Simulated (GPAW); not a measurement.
# LiMgBN2: convergence and level of theory in optics

Aim: to see which settings the spectrum of LiMgBN2 depends on, and what each costs.

Calculated with GPAW 26.7.0; DFT, LDA, plane-wave PAW (GPAW data sets), scalar-relativistic, RPA, optical limit.

## Step 1: The structure

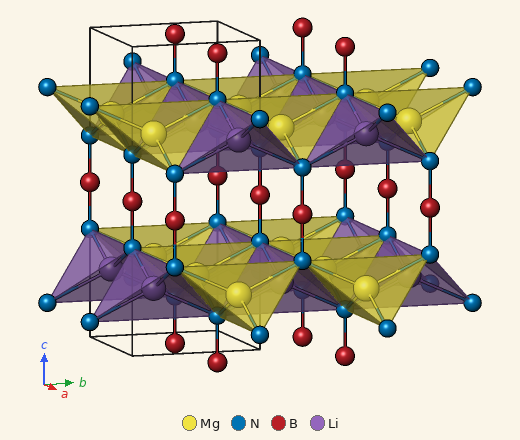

The starting structure, seen slightly off an axis (magnesium yellow, nitrogen blue, boron red, lithium purple). 2×2×1 cells are drawn. This picture shows the conventional cell, with its axes. Some periodic images of atoms are drawn too.

Coordinates:

```cif
data_structure
_symmetry_space_group_name_H-M 'P 1'
_symmetry_Int_Tables_number 1
_cell_length_a 5.1999
_cell_length_b 5.1999
_cell_length_c 5.1999
_cell_angle_alpha 136.908
_cell_angle_beta 136.908
_cell_angle_gamma 62.580
_cell_volume 64.82
loop_
_atom_site_label
_atom_site_type_symbol
_atom_site_fract_x
_atom_site_fract_y
_atom_site_fract_z
_atom_site_occupancy
Mg1 Mg 0.75000 0.25000 0.50000 1
N2 N 0.34874 0.34874 0.00000 1
N3 N 0.65126 0.65126 0.00000 1
B4 B 0.50000 0.50000 0.00000 1
Li5 Li 0.25000 0.75000 0.50000 1
```

## Step 2: Ground state

First the ground state: is it a metal or has it a gap?

This step: DFT, LDA, plane-wave PAW (GPAW data sets), scalar-relativistic, ground state (GPAW 26.7.0).

gs.py

```python
from ase import Atoms
from ase.dft.bandgap import bandgap
from gpaw import GPAW, PW, FermiDirac

atoms = Atoms(['Mg', 'N', 'N', 'B', 'Li'],
              cell=[[-1.909656000000, 1.909656000000, 4.443522000000],
                    [1.909656000000, -1.909656000000, 4.443522000000],
                    [1.909656000000, 1.909656000000, -4.443522000000]],
              scaled_positions=[[0.750000000000, 0.250000000000, 0.500000000000],
                                [0.348736500000, 0.348736500000, 0.000000000000],
                                [0.651263500000, 0.651263500000, 0.000000000000],
                                [0.500000000000, 0.500000000000, 0.000000000000],
                                [0.250000000000, 0.750000000000, 0.500000000000]],
              pbc=[True, True, True])
atoms.calc = GPAW(mode=PW(500), xc='LDA', kpts={'size': (8, 8, 8), 'gamma': True},
                  occupations=FermiDirac(0.05), maxiter=150, txt='gs.txt')
print('energy (eV)', atoms.get_potential_energy())
print('Fermi level (eV)', atoms.calc.get_fermi_level())
print('valence electrons', atoms.calc.get_number_of_electrons())
print('gap (eV)', bandgap(atoms.calc, output=None)[0])
print('direct gap (eV)', bandgap(atoms.calc, direct=True, output=None)[0])
atoms.calc.write('gs.gpw')
```

Started as:

```bash
> OMP_NUM_THREADS=1 python gs.py
```

Numbers of over 12 decimals in the logs are rounded to 6 here.

Output:

```text
__  _  _
 | _ |_)|_||  |
 |__||  | ||/\| - 26.7.0

Versions:
  Python: 3.12.14
  ASE:    3.29.0
  Numpy:  2.5.5
  Scipy:  1.18.1
  Libxc:  7.0.0

Input parameters:
  mode=PW(ecut=500.0),
  kpts=MonkhorstPack(size=(8, 8, 8), gamma=True),
  maxiter=150,
  occupations=Occupations(name='fermi-dirac', width=0.05, fixmagmom=False),
  xc=XC(name='LDA')

Diagonalizing LCAO Hamiltonian
Converting LCAO to pw mode

       N

[...]
|         17 |        12.033 |     0.000 |
|         18 |        13.542 |     0.000 |

Gap: 2.336 eV
Transition (v -> c):
  (s=0, k=58, n=11, [0.50, 0.50, 0.50]) -> (s=0, k=0, n=12, [0.00, 0.00, 0.00])
Direct/indirect transitions are different
Direct gap: 3.235 eV
Transition at: (s=0, k=58, n=11, [0.50, 0.50, 0.50])

--- standard output ---
energy (eV) -33.284859
Fermi level (eV) 2.519904
valence electrons 24.0
gap (eV) 2.335703
direct gap (eV) 3.235096
[key lines of the parts left out:]
Converged in 9 steps
Free energy:     -33.284859
dipole moment: (-13.327788, -11.522903, 28.912181)  # |e|*Ang
```

The job ended after 38 s (1 thread of Arm Neoverse V2, shared host; peak memory 0.2 GiB).

Numbers from this step:

- energy: -33.28 eV
- Fermi energy: 2.520 eV
- gap on the k-mesh: 2.336 eV
- direct gap on the mesh: 3.235 eV
- electrons: 24

There is a gap, 2.34 eV on this mesh (points off the mesh can give less), so no carriers' term is needed.

## Step 3: Bands for the response

At the fixed density, many empty bands are solved on the mesh of the response, since the spectrum sums over them.

This step: DFT, LDA, plane-wave PAW (GPAW data sets), scalar-relativistic, bands at fixed density (GPAW 26.7.0).

nscf.py

```python
from ase.dft.bandgap import bandgap
from gpaw import GPAW, FermiDirac

calc = GPAW('gs.gpw').fixed_density(kpts={'size': (10, 10, 10), 'gamma': True}, nbands=42, convergence={'bands': 36},
                                    occupations=FermiDirac(0.001), txt='nscf.txt')
print('gap (eV)', bandgap(calc, output=None)[0])
print('direct gap (eV)', bandgap(calc, direct=True, output=None)[0])
print('top band over the Fermi level (eV)', min(calc.get_eigenvalues(kpt=k)[35] for k in range(len(calc.get_ibz_k_points()))) - calc.get_fermi_level())
calc.write('full.gpw', mode='all')
```

Started as:

```bash
> OMP_NUM_THREADS=1 python nscf.py
```

Output:

```text
Diagonalizing LCAO Hamiltonian
Converting LCAO to pw mode
convergence criteria:
- Maximum integral of absolute [eigenst]ate change: 4e-08 eV^2 / valence electron
maximum number of iterations: 150

SCF iterations
|iter     |      energy | eigst |  dens |
|iter:   1||             | +3.10 |       |
|iter:   2||             | +1.83 |       |
|iter:   3||             | +0.91 |       |
[...]
|iter:  12||             | -6.24 |       |
|iter:  13||             | -6.92 |       |
|iter:  14||             | -7.52c|       |
SCF steps: 14
  __  _  _
 | _ |_)|_||  |
 |__||  | ||/\| - 26.7.0

Versions:
  Python: 3.12.14
  ASE:    3.29.0
  Numpy:  2.5.5
  Scipy:  1.18.1
  Libxc:  7.0.0

Input parameters:
  mode=PW(ecut=500.0),
  convergence={'bands': 36},
  gpts=array([27, 27, 27]),
  kpts=MonkhorstPack(size=(10, 10, 10), gamma=True),
  maxiter=150,
  nbands=42,
  occupations=Occupations(name='fermi-dirac', width=0.001, fixmagmom=False),
  parallel={},
  xc=XC(name='LDA')

--- standard output ---
gap (eV) 2.335703
direct gap (eV) 3.235096
top band over the Fermi level (eV) 23.640177
```

It took 3.3 min on 1 thread; peak memory 0.34 GiB.

## Step 4: Dielectric function, RPA

Transitions between filled and empty bands, summed over the zone, give the optical response, so mesh, band count and broadening shape it.

The induced potential is part of this response.

This step: DFT, LDA, plane-wave PAW (GPAW data sets), scalar-relativistic, RPA, optical limit (GPAW 26.7.0).

df.py

```python
from gpaw.response.df import DielectricFunction

df = DielectricFunction('full.gpw', frequencies={'type': 'nonlinear', 'domega0': 0.03, 'omega2': 8},
                        ecut=80,
                        eta=0.1,
                        nbands=36,
                        txt='df.txt')
for direction in ['x', 'z']:
    df.get_dielectric_function(xc='RPA', direction=direction, filename=f'df_{direction}.csv')
```

Started as:

```bash
> OMP_NUM_THREADS=1 python df.py
```

Output:

```text
Using integrator: PointIntegrator
NonLinearFrequencyDescriptor(from 0.000 to 100.485 eV, 541 points)
Nonperiodic BCs:  [False False False]
Using integrator: PointIntegrator
NonLinearFrequencyDescriptor(from 0.000 to 100.485 eV, 541 points)
Nonperiodic BCs:  [False False False]

Calculating chi0 body with:
    Ground state adapter containing:
    Number of spins: 1
    Number of kpoints: 1000
    Number of irreducible kpoints: 102
    Number of completely occupied states: 12
    Number of partially occupied states: 12

    Linear response parametrization:
[...]
Calculating chi0 optical extensions with:
    Ground state adapter containing:
    Number of spins: 1
    Number of kpoints: 1000
    Number of irreducible kpoints: 102
    Number of completely occupied states: 12
    Number of partially occupied states: 12

    Linear response parametrization:
    Number of frequency points: 541
    Planewave cutoff: 80.0
    Number of bands: 36
    Number of planewaves: 103
    Broadening (eta): 0.1
Integrating chi0 head and wings.

Symmetries of q_c:
    Direct symmetries (Uq -> q): 8
    Indirect symmetries (TUq -> q): 8
In total 16 allowed symmetries.

102 groups of equivalent kpoints. 89.8% reduction.

Integral kind: spectral function wings
```

The job ended after 30 s (1 thread; peak memory 0.52 GiB).

Read-outs, printed or worked out from the files:

- electronic dielectric constant ε∞, mean over x, y and z (by symmetry where fewer were run): 3.008

The Im ε has structure finer than the step of the table below, so its rows give means over 1 eV, whole bins alone (the curve runs from 0 to 15.0 eV). Peaks (eV: height): E ∥ x 7.2: 2.89, 8.1: 3.02, 12.8: 2.93; E ∥ z 7.8: 9.97, 8.6: 9.20.

Sum at mesh points, not converged in k; values under the direct gap are tails of Lorentzian lines. Table of Im ε by photon energy; means over each step:

| photon energy (eV) | E ∥ x | E ∥ z |
| --- | --- | --- |
| 1 | 0.00553 | 0.00954 |
| 2 | 0.0136 | 0.0226 |
| 3 | 0.0640 | 0.0629 |
| 4 | 0.270 | 0.391 |
| 5 | 0.651 | 1.02 |
| 6 | 1.56 | 2.52 |
| 7 | 2.57 | 5.20 |
| 8 | 2.62 | 8.50 |
| 9 | 2.48 | 5.86 |
| 10 | 1.60 | 2.06 |
| 11 | 1.99 | 1.57 |
| 12 | 2.33 | 1.08 |
| 13 | 2.57 | 0.807 |
| 14 | 1.39 | 0.608 |

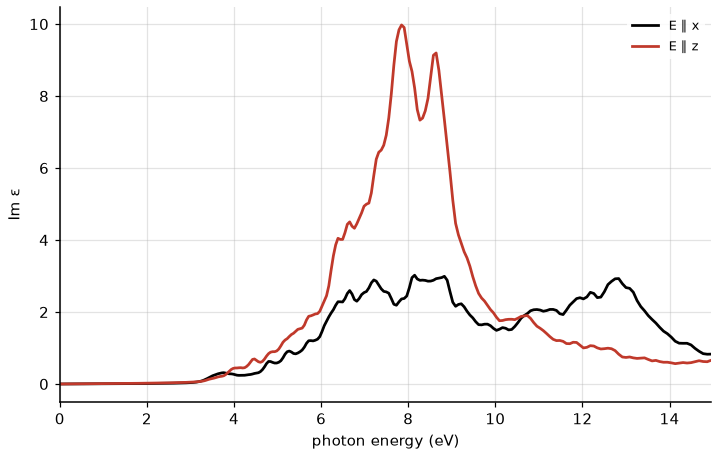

Im ε, plotted against photon energy.

## Step 5: Local-field cutoff, 20 eV

Local fields come from the short-wavelength part of the response; the cutoff sets how many plane waves describe it.

df.py

```python
from gpaw.response.df import DielectricFunction

df = DielectricFunction('full.gpw', frequencies={'type': 'nonlinear', 'domega0': 0.03, 'omega2': 8},
                        ecut=20,
                        eta=0.1,
                        nbands=36,
                        txt='df.txt')
for direction in ['z']:
    df.get_dielectric_function(xc='RPA', direction=direction, filename=f'df_{direction}.csv')
```

Started as:

```bash
> OMP_NUM_THREADS=1 python df.py
```

Output:

```text
Using integrator: PointIntegrator
NonLinearFrequencyDescriptor(from 0.000 to 100.485 eV, 541 points)
Nonperiodic BCs:  [False False False]
Using integrator: PointIntegrator
NonLinearFrequencyDescriptor(from 0.000 to 100.485 eV, 541 points)
Nonperiodic BCs:  [False False False]

Calculating chi0 body with:
    Ground state adapter containing:
    Number of spins: 1
    Number of kpoints: 1000
    Number of irreducible kpoints: 102
    Number of completely occupied states: 12
    Number of partially occupied states: 12

    Linear response parametrization:
[...]
Calculating chi0 optical extensions with:
    Ground state adapter containing:
    Number of spins: 1
    Number of kpoints: 1000
    Number of irreducible kpoints: 102
    Number of completely occupied states: 12
    Number of partially occupied states: 12

    Linear response parametrization:
    Number of frequency points: 541
    Planewave cutoff: 20.0
    Number of bands: 36
    Number of planewaves: 11
    Broadening (eta): 0.1
Integrating chi0 head and wings.

Symmetries of q_c:
    Direct symmetries (Uq -> q): 8
    Indirect symmetries (TUq -> q): 8
In total 16 allowed symmetries.

102 groups of equivalent kpoints. 89.8% reduction.

Integral kind: spectral function wings
```

The job ended after 27 s (1 thread; peak memory 0.28 GiB).

This step gave:

* electronic dielectric constant ε∞ along z: 3.815

The local-field cutoff is low, so local fields may not be converged.

The Im ε has structure finer than the step of the table below, so its rows give means over 1 eV, whole bins alone (the curve runs from 0 to 15.0 eV). Peaks (eV: height): base run 7.8: 9.97, 8.6: 9.20; local-field cutoff, 20 eV 7.7: 12.0.

The runs together. Im ε against photon energy; means over each step:

| photon energy (eV) | base run | local-field cutoff, 20 eV |
| --- | --- | --- |
| 1 | 0.00954 | 0.0107 |
| 2 | 0.0226 | 0.0254 |
| 3 | 0.0629 | 0.0689 |
| 4 | 0.391 | 0.410 |
| 5 | 1.02 | 1.08 |
| 6 | 2.52 | 3.12 |
| 7 | 5.20 | 7.48 |
| 8 | 8.50 | 9.30 |
| 9 | 5.86 | 4.30 |
| 10 | 2.06 | 1.68 |
| 11 | 1.57 | 1.45 |
| 12 | 1.08 | 0.989 |
| 13 | 0.807 | 0.787 |
| 14 | 0.608 | 0.624 |

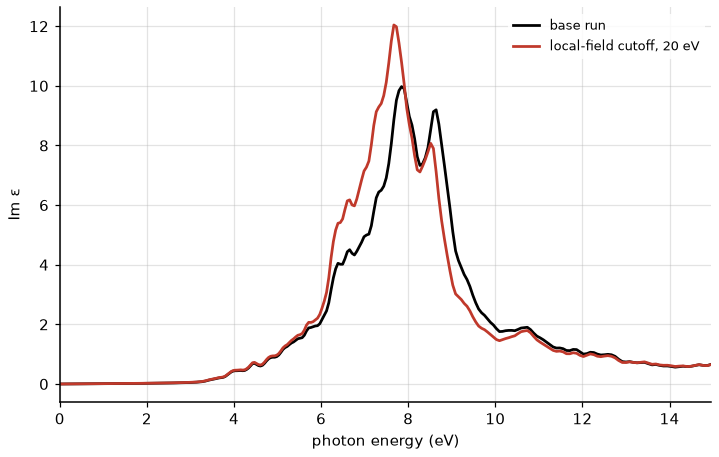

Im ε against photon energy.

ε∞ along z goes from 3.62 to 3.81, at about the same cost with the bands' step included (this step alone took 27 s, against 30 s). The two runs hold different numbers of directions, so their times don't compare closely.

## Step 6: ALDA kernel

The adiabatic LDA kernel adds short-range exchange and correlation to the response; in crystals it binds no excitons.

This step: DFT, LDA, plane-wave PAW (GPAW data sets), scalar-relativistic, linear-response TDDFT with the ALDA kernel, optical limit (GPAW 26.7.0).

df.py

```python
from gpaw.response.df import DielectricFunction

df = DielectricFunction('full.gpw', frequencies={'type': 'nonlinear', 'domega0': 0.03, 'omega2': 8},
                        ecut=80,
                        eta=0.1,
                        nbands=36,
                        txt='df.txt')
for direction in ['x']:
    df.get_dielectric_function(xc='ALDA', direction=direction, filename=f'df_{direction}.csv')
```

Started as:

```bash
> OMP_NUM_THREADS=1 python df.py
```

Output:

```text
Using integrator: PointIntegrator
NonLinearFrequencyDescriptor(from 0.000 to 100.485 eV, 541 points)
Nonperiodic BCs:  [False False False]
Using integrator: PointIntegrator
NonLinearFrequencyDescriptor(from 0.000 to 100.485 eV, 541 points)
Nonperiodic BCs:  [False False False]

Calculating chi0 body with:
    Ground state adapter containing:
    Number of spins: 1
    Number of kpoints: 1000
    Number of irreducible kpoints: 102
    Number of completely occupied states: 12
    Number of partially occupied states: 12

    Linear response parametrization:
[...]
Calculating chi0 optical extensions with:
    Ground state adapter containing:
    Number of spins: 1
    Number of kpoints: 1000
    Number of irreducible kpoints: 102
    Number of completely occupied states: 12
    Number of partially occupied states: 12

    Linear response parametrization:
    Number of frequency points: 541
    Planewave cutoff: 80.0
    Number of bands: 36
    Number of planewaves: 103
    Broadening (eta): 0.1
Integrating chi0 head and wings.

Symmetries of q_c:
    Direct symmetries (Uq -> q): 8
    Indirect symmetries (TUq -> q): 8
In total 16 allowed symmetries.

102 groups of equivalent kpoints. 89.8% reduction.

Integral kind: spectral function wings
```

Wall time 32 s (1 thread); peak memory 0.91 GiB.

Numbers from this step:

| Property | Result |
| --- | --- |
| electronic dielectric constant ε∞ along x | 2.887 |

The Im ε has structure finer than the step of the table below, so its rows give means over 1 eV, whole bins alone (the curve runs from 0 to 15.0 eV). Peaks (eV: height): base run 7.2: 2.89, 8.1: 3.02, 12.8: 2.93; ALDA kernel 7.2: 3.45, 8.1: 3.34, 12.8: 2.98.

The runs together. Table of Im ε by photon energy; means over each step:

| photon energy (eV) | base run | ALDA kernel |
| --- | --- | --- |
| 1 | 0.00553 | 0.00661 |
| 2 | 0.0136 | 0.0163 |
| 3 | 0.0640 | 0.0751 |
| 4 | 0.270 | 0.320 |
| 5 | 0.651 | 0.846 |
| 6 | 1.56 | 2.17 |
| 7 | 2.57 | 3.15 |
| 8 | 2.62 | 2.89 |
| 9 | 2.48 | 2.47 |
| 10 | 1.60 | 1.71 |
| 11 | 1.99 | 2.25 |
| 12 | 2.33 | 2.52 |
| 13 | 2.57 | 2.48 |
| 14 | 1.39 | 1.27 |

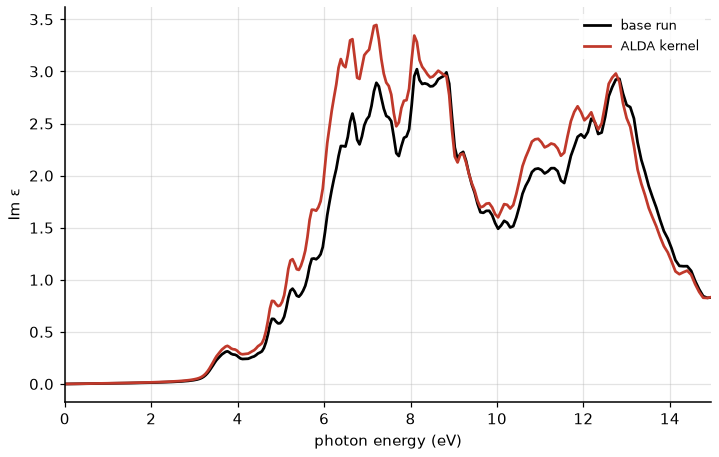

Im ε against photon energy.

ε∞ along x goes from 2.70 to 2.89, at about the same cost with the bands' step included (this step alone took 32 s, against 30 s). The two runs hold different numbers of directions, so their times don't compare closely.

## Step 7: A changed input

In this try the input is made faulty on purpose, to show what that does.

This step: DFT, LDA, plane-wave PAW (GPAW data sets), scalar-relativistic, RPA, optical limit (GPAW 26.7.0).

df.py

```python
from gpaw.response.df import DielectricFunction

df = DielectricFunction('full.gpw', frequencies={'type': 'nonlinear', 'domega0': 0.03, 'omega2': 8},
                        ecut=80,
                        eta=0.005,
                        nbands=36,
                        txt='df.txt')
for direction in ['x']:
    df.get_dielectric_function(xc='RPA', direction=direction, filename=f'df_{direction}.csv')
```

Started as:

```bash
> OMP_NUM_THREADS=1 python df.py
```

Output:

```text
Using integrator: PointIntegrator
NonLinearFrequencyDescriptor(from 0.000 to 100.485 eV, 541 points)
Nonperiodic BCs:  [False False False]
Using integrator: PointIntegrator
NonLinearFrequencyDescriptor(from 0.000 to 100.485 eV, 541 points)
Nonperiodic BCs:  [False False False]

Calculating chi0 body with:
    Ground state adapter containing:
    Number of spins: 1
    Number of kpoints: 1000
    Number of irreducible kpoints: 102
    Number of completely occupied states: 12
    Number of partially occupied states: 12

    Linear response parametrization:
    q_c: [0.0, 0.0, 0.0]
    Number of frequency points: 541
    Planewave cutoff: 80.0
    Number of bands: 36
    Number of planewaves: 103
    Broadening (eta): 0.005

Integrating chi0 body.

Symmetries of q_c:
    Direct symmetries (Uq -> q): 8
    Indirect symmetries (TUq -> q): 8
In total 16 allowed symmetries.

102 groups of equivalent kpoints. 89.8% reduction.

Integral kind: spectral function

Calculating chi0 optical extensions with:
    Ground state adapter containing:
    Number of spins: 1
    Number of kpoints: 1000
    Number of irreducible kpoints: 102
    Number of completely occupied states: 12
    Number of partially occupied states: 12

    Linear response parametrization:
    Number of frequency points: 541
    Planewave cutoff: 80.0
    Number of bands: 36
    Number of planewaves: 103
    Broadening (eta): 0.005
Integrating chi0 head and wings.

Symmetries of q_c:
    Direct symmetries (Uq -> q): 8
    Indirect symmetries (TUq -> q): 8
In total 16 allowed symmetries.

102 groups of equivalent kpoints. 89.8% reduction.

Integral kind: spectral function wings
```

Wall time 29 s (1 thread); peak memory 0.52 GiB.

The run finished. A setting was moved off its sound value on purpose, so it serves as a test and not as the result.

The fault put into the input: a broadening far under the mesh's level spacing.

The cure is to go back to the base run's input.

ε∞ along x stays at 2.70, at about the same cost with the bands' step included (this step alone took 29 s, against 30 s). The lines are 0.005 eV wide here and 0.1 eV there, which moves peaks by itself.

The Im ε has structure finer than the step of the table below, so its rows give means over 1 eV, whole bins alone (the curve runs from 0 to 15.0 eV). Peaks (eV: height): sound run 7.2: 2.89, 8.1: 3.02, 12.8: 2.93; this run 6.4: 3.26, 6.7: 4.09, 7.2: 3.65, 7.6: 3.24, 8.1: 4.20, 8.9: 3.92, 12.8: 3.44.

The runs together. Table of Im ε by photon energy; means over each step:

| photon energy (eV) | sound run | this run |
| --- | --- | --- |
| 1 | 0.00553 | 2.8e-4 |
| 2 | 0.0136 | 6.8e-4 |
| 3 | 0.0640 | 0.0312 |
| 4 | 0.270 | 0.249 |
| 5 | 0.651 | 0.615 |
| 6 | 1.56 | 1.57 |
| 7 | 2.57 | 2.69 |
| 8 | 2.62 | 2.67 |
| 9 | 2.48 | 2.56 |
| 10 | 1.60 | 1.50 |
| 11 | 1.99 | 2.04 |
| 12 | 2.33 | 2.32 |
| 13 | 2.57 | 2.73 |
| 14 | 1.39 | 1.37 |

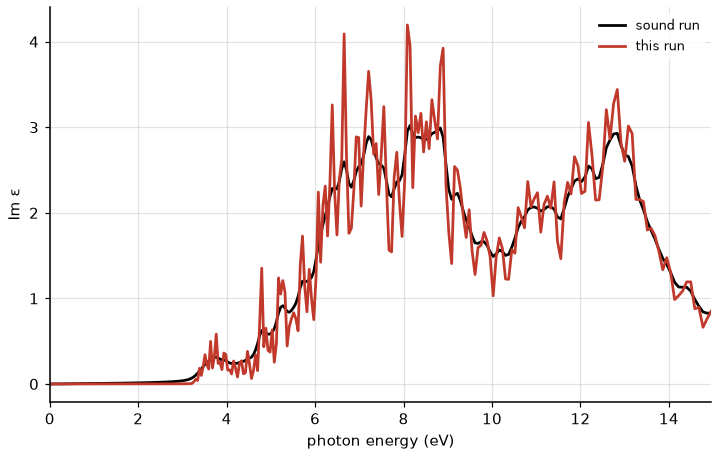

Im ε against photon energy.

(Continued in part 2 of 2.)

[Machine, clock and banner lines and Python warnings are left out of the logs.]

[Logs are printed without paths, hosts, clocks, repeated set-up lines and the standing remarks that a program may print on its own settings, such as how far it seeks lower states.]

[Hosts, paths, dates, database ids (printed as entryN), source tags and the programs' standing remarks are cut or masked in the printed files.]
